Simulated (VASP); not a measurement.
# A vacancy on the Sb site in Ge2Sb2Te5, part 5 of 9

How easily does a vacancy on the Sb site form in Ge2Sb2Te5? The host is relaxed first, then a supercell is run with and without the defect. The start is a computed cell from the Materials Project.

VASP 6.6.1, plane waves and PAW; the level of theory is named at each step.

So far. Step 2 (The host at zero pressure): The run ended after 30 ionic steps, 0.040 eV below its first step, once forces and stress met EDIFFG = -0.03. Step 4 (The perfect supercell): The perfect cell has a gap of 0.56 eV on this mesh, with its valence-band top at 5.512 eV, and charged states follow.

## Step 5: Reference Sb

This step: PBE; plane waves and PAW (Sb) (VASP 6.6.1).

System of this step: Sb. It takes space group R-3m (No. 166, trigonal). The conventional cell has a = 4.345 Å, b = 4.345 Å, c = 11.243 Å, α = 90.00°, β = 90.00°, γ = 120.00°. Nearest to Sb lie 3 Sb at 2.92 Å.

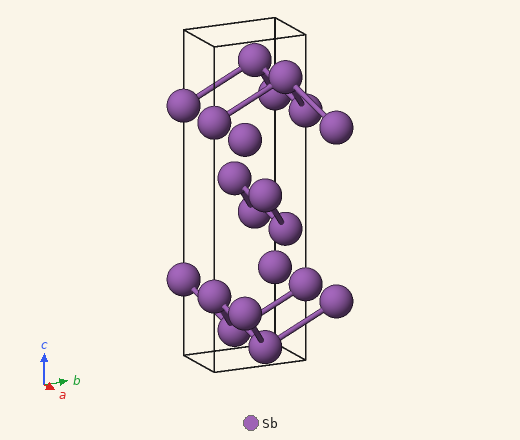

The cell of this step (antimony purple). Bonds to atoms that aren't drawn are left out. 2×1×1 conventional cells are drawn. Some periodic images of atoms are drawn too.

The reference for Sb is its crystal, relaxed at the cutoff of the large cell.

Input file INCAR:

```
SYSTEM = Sb
PREC = Normal
ENCUT = 300
EDIFF = 1E-05
NELM = 120
ISMEAR = 0
SIGMA = 0.1
LREAL = Auto
ALGO = Fast
GGA = PE
NBANDS = 11
LORBIT = 11
LWAVE = .FALSE.
LCHARG = .FALSE.
KPAR = 4
LASPH = .TRUE.
IBRION = 2
NSW = 25
ISIF = 3
EDIFFG = -0.02
POTIM = 0.4
```

Input file POSCAR:

```
Sb
1.0
    3.9521431270     -2.1727090702      0.0000000000
    3.9521431270      2.1727090702      0.0000000000
    2.7576862078      0.0000000000      3.5686505544
Sb
2
Direct
    0.7670000000      0.7670000000      0.7670000000
    0.2330000000      0.2330000000      0.2330000000
```

Input file KPOINTS:

```
Automatic mesh
0
Gamma
8 8 8
0 0 0
```

The projector-augmented-wave data sets are Sb (PBE family, release 64).

Started as:

```bash
> mpirun -np 4 vasp_std
```

What it wrote:

```text
[banner, memory and clock lines left out]
running    4 mpi-ranks, on    1 nodes
 distrk:  each k-point on    1 cores,    4 groups
 distr:  one band on    1 cores,    1 groups

 POSCAR found type information on POSCAR Sb
 POSCAR found :  1 types and       2 ions
|                                                                             |
|               ----> ADVICE to this user running VASP <----                  |
|                                                                             |
|     You have a (more or less) 'small supercell' and for smaller cells       |
|     it is recommended to use the reciprocal-space projection scheme!        |
|     The real-space optimization is not efficient for small cells and it     |
|     is also less accurate ...                                               |
|     Therefore, set LREAL=.FALSE. in the INCAR file.                         |
|                                                                             |

 LDA part: xc-table for (Slater+PW92), standard interpolation
 POSCAR, INCAR and KPOINTS ok, starting setup
 FFT: planning ... GRIDC
 FFT: planning ... GRID_SOFT
 FFT: planning ... GRID
 WAVECAR not read
 entering main loop
       N       E                     dE             d eps       ncg     rms          rms(c)
DAV:   1     0.231159662702E+02    0.23116E+02   -0.26680E+03  1430   0.457E+02
DAV:   2    -0.702968544328E+01   -0.30146E+02   -0.29062E+02  1949   0.928E+01
DAV:   3    -0.825968645052E+01   -0.12300E+01   -0.12236E+01  1707   0.206E+01
DAV:   4    -0.826936537460E+01   -0.96789E-02   -0.96782E-02  1601   0.227E+00
DAV:   5    -0.826947342451E+01   -0.10805E-03   -0.10805E-03  1658   0.246E-01    0.298E+00
RMM:   6    -0.826847463730E+01    0.99879E-03   -0.19380E-03  1430   0.342E-01    0.179E+00
RMM:   7    -0.826799652452E+01    0.47811E-03   -0.58574E-03  1430   0.590E-01    0.760E-02
RMM:   8    -0.826817004566E+01   -0.17352E-03   -0.58459E-04  1431   0.202E-01    0.249E-02
RMM:   9    -0.826820130216E+01   -0.31257E-04   -0.10290E-04  1432   0.858E-02    0.564E-03
RMM:  10    -0.826820388927E+01   -0.25871E-05   -0.25536E-05  1121   0.420E-02
   1 F= -.82682039E+01 E0= -.82674894E+01  d E =-.826820E+01
 curvature:   0.00 expect dE= 0.000E+00 dE for cont linesearch  0.000E+00
 trial: gam= 0.00000 g(F)=  0.351E-02 g(S)=  0.318E-01 ort = 0.000E+00 (trialstep = 0.100E+01)
 search vector abs. value=  0.353E-01
 bond charge predicted
       N       E                     dE             d eps       ncg     rms          rms(c)
DAV:   1    -0.830259981588E+01   -0.34399E-01   -0.68024E-01  1475   0.372E+00    0.676E-01
RMM:   2    -0.828674755731E+01    0.15852E-01   -0.12661E-02  1430   0.725E-01    0.408E-01
RMM:   3    -0.827847401078E+01    0.82735E-02   -0.13350E-02  1430   0.572E-01    0.591E-02
RMM:   4    -0.827851052512E+01   -0.36514E-04   -0.84439E-04  1430   0.201E-01    0.750E-02
RMM:   5    -0.827850404653E+01    0.64786E-05   -0.10091E-04  1430   0.754E-02    0.112E-02
RMM:   6    -0.827850301718E+01    0.10293E-05   -0.16337E-05  1081   0.317E-02
   2 F= -.82785030E+01 E0= -.82777651E+01  d E =-.102991E-01
[... from here on, the cycles between the ionic steps are left out ...]
   3 F= -.82802727E+01 E0= -.82795359E+01  d E =-.120688E-01
   4 F= -.82802997E+01 E0= -.82795614E+01  d E =-.120959E-01
   5 F= -.82802985E+01 E0= -.82795606E+01  d E =-.120946E-01
   6 F= -.82805563E+01 E0= -.82797987E+01  d E =-.257748E-03
   7 F= -.82807642E+01 E0= -.82799697E+01  d E =-.465694E-03
   8 F= -.82807529E+01 E0= -.82798690E+01  d E =-.454356E-03
   9 F= -.82809000E+01 E0= -.82800660E+01  d E =-.601436E-03
  10 F= -.82809988E+01 E0= -.82801740E+01  d E =-.988667E-04
  11 F= -.82810096E+01 E0= -.82801819E+01  d E =-.109664E-03
 curvature:  -0.82 expect dE=-0.640E-04 dE for cont linesearch -0.130E-06
 trial: gam= 0.36382 g(F)=  0.129E-04 g(S)=  0.655E-04 ort = 0.620E-05 (trialstep = 0.150E+01)
 search vector abs. value=  0.115E-03
 bond charge predicted
       N       E                     dE             d eps       ncg     rms          rms(c)
DAV:   1    -0.828111821347E+01   -0.10909E-03   -0.40907E-03  1499   0.310E-01    0.327E-02
RMM:   2    -0.828107526005E+01    0.42953E-04   -0.93428E-05  1430   0.640E-02    0.208E-02
RMM:   3    -0.828104671725E+01    0.28543E-04   -0.49859E-05  1430   0.383E-02    0.316E-03
RMM:   4    -0.828104687869E+01   -0.16144E-06   -0.40560E-06   786   0.146E-02
  12 F= -.82810469E+01 E0= -.82802474E+01  d E =-.372630E-04
 trial-energy change:   -0.000037  1 .order   -0.000045   -0.000121    0.000032
 step:   1.1860(harm=  1.1860)  dis= 0.00135  next Energy=    -8.281057 (dE=-0.479E-04)
 reached required accuracy - stopping structural energy minimisation
```

Run time: 10 s. Hardware: 4 MPI ranks of Intel Xeon 6975P-C (Granite Rapids), shared host; peak memory 0.54 GiB; 39 s of CPU time.

From OUTCAR (step 5):

```text
   k-points           NKPTS =     65   k-points in BZ     NKDIM =     65   number of bands    NBANDS=     11

   ENCUT  =  300.0 eV  22.05 Ry    4.70 a.u.   6.37  6.37  6.37*2*pi/ulx,y,z

   NELECT =      10.0000    total number of electrons

 E-fermi :   6.7097

 k-point     1 :       0.0000    0.0000    0.0000
  band No.  band energies     occupation
      1      -5.6879      2.00000
      2       1.5956      2.00000
      3       4.7251      2.00000
      4       4.9402      2.00000
      5       4.9402      2.00000
      6       8.6412      0.00000
      7       9.2483      0.00000
      8       9.2483      0.00000
      9      11.7970      0.00000
     10      11.7970      0.00000
    ...

  Total       -0.0154898     -0.0089597     -0.0096913      0.0000000      0.0000000     -0.0021857
  in kB       -0.3901040     -0.2256469     -0.2440710      0.0000000      0.0000000     -0.0550452
  external PRESSURE =      -0.2866073 kB  Pullay stress =       0.0000000 kB

 POSITION                                       TOTAL-FORCE (eV/Angst)
 -----------------------------------------------------------------------------------
      8.34941      0.00000      2.79462        -0.002184     -0.000000     -0.000731
      2.53629      0.00000      0.84892         0.002184      0.000000      0.000731
 -----------------------------------------------------------------------------------
    total drift:                                0.000000     -0.000000      0.000000

  FREE ENERGIE OF THE ION-ELECTRON SYSTEM (eV)
  ---------------------------------------------------
  free  energy   TOTEN  =        -8.2810468787 eV

  energy  without entropy=       -8.2794478889  energy(sigma->0) =       -8.28024738

[... 2 parts as in an earlier step ...]

[... 14 further parts left out ...]
```

CONTCAR:

```
Sb
   1.00000000000000
     4.0300303376848809   -2.1907649639906071    0.0150764869495786
     4.0300303376848809    2.1907649639906071    0.0150764869495786
     2.8256471068741726    0.0000000000000000    3.6133836466770886
  Sb
     2
Direct
     0.7670068821374730    0.7670068821374730    0.7670068821374730
     0.2329931178625269    0.2329931178625269    0.2329931178625269
```

The k-mesh is coarse for a metal.

Relaxation path:

| step | energy less that of the first step (eV) | largest force (eV/Å) | pressure (GPa) | volume (Å³) |
| --- | --- | --- | --- | --- |
| 1 | 0.0000 | 0.2132 | 1.94 | 61.29 |
| 2 | -0.0103 | 0.0922 | -0.70 | 63.95 |
| 3 | -0.0121 | 0.0019 | 0.10 | 63.17 |
| 4 | -0.0121 | 0.0120 | 0.03 | 63.24 |
| 5 | -0.0121 | 0.0168 | 0.02 | 63.28 |
| 6 | -0.0124 | 0.0189 | -0.03 | 63.34 |
| 7 | -0.0126 | 0.0421 | -0.02 | 63.44 |
| 8 | -0.0125 | 0.0474 | -0.08 | 63.62 |
| 9 | -0.0127 | 0.0435 | -0.05 | 63.53 |
| 10 | -0.0128 | 0.0011 | 0.11 | 63.46 |
| 11 | -0.0128 | 0.0130 | 0.08 | 63.48 |
| 12 | -0.0128 | 0.0023 | -0.03 | 63.62 |

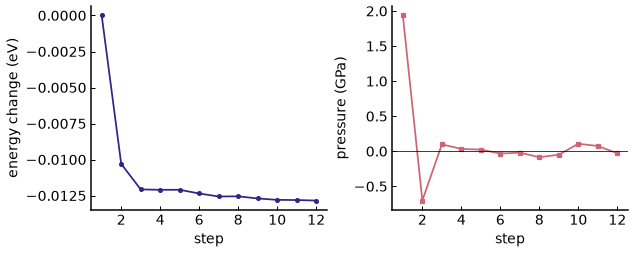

Energy and pressure along the relaxation.

| conventional cell, symmetrised | before | after | change |
| --- | --- | --- | --- |
| a (Å) | 4.345 | 4.382 | +0.8 % |
| b (Å) | 4.345 | 4.382 | +0.8 % |
| c (Å) | 11.243 | 11.479 | +2.1 % |
| volume (Å³/atom) | 30.64 | 31.81 | +3.8 % |

Final coordinates:

```cif
data_structure
_symmetry_space_group_name_H-M 'P 1'
_symmetry_Int_Tables_number 1
_cell_length_a 4.5870
_cell_length_b 4.5870
_cell_length_c 4.5870
_cell_angle_alpha 57.058
_cell_angle_beta 57.058
_cell_angle_gamma 57.058
_cell_volume 63.62
loop_
_atom_site_label
_atom_site_type_symbol
_atom_site_fract_x
_atom_site_fract_y
_atom_site_fract_z
_atom_site_occupancy
Sb1 Sb 0.76701 0.76701 0.76701 1
Sb2 Sb 0.23299 0.23299 0.23299 1
```

Numbers from this step:

- electronic cycles: 50
- electrons: 10
- free energy (TOTEN): -8.281 eV
- energy at zero smearing: -8.280 eV
- Fermi energy: 6.710 eV
- metallic: yes

The run ended after 12 ionic steps, 0.013 eV below its first step, once forces and stress met EDIFFG = -0.02.

Energy at zero smearing: -8.28025 eV.

(Part 5 of 9 ends here.)

[Lines on the potential files, build, host, timing and source positions are cut from VASP's logs without a mark.]

[Logs are printed without paths, hosts, clocks, repeated set-up lines and the standing remarks that a program may print on its own settings, such as how far it seeks lower states.]

[Hosts, paths, dates, database ids (printed as entryN), source tags and the programs' standing remarks are cut or masked in the printed files.]

[Runs that stopped without an error message from VASP are left out.]

[In band tables of VASP the shares of atoms and orbitals are scaled to a sum of 1 inside the atoms' spheres.]
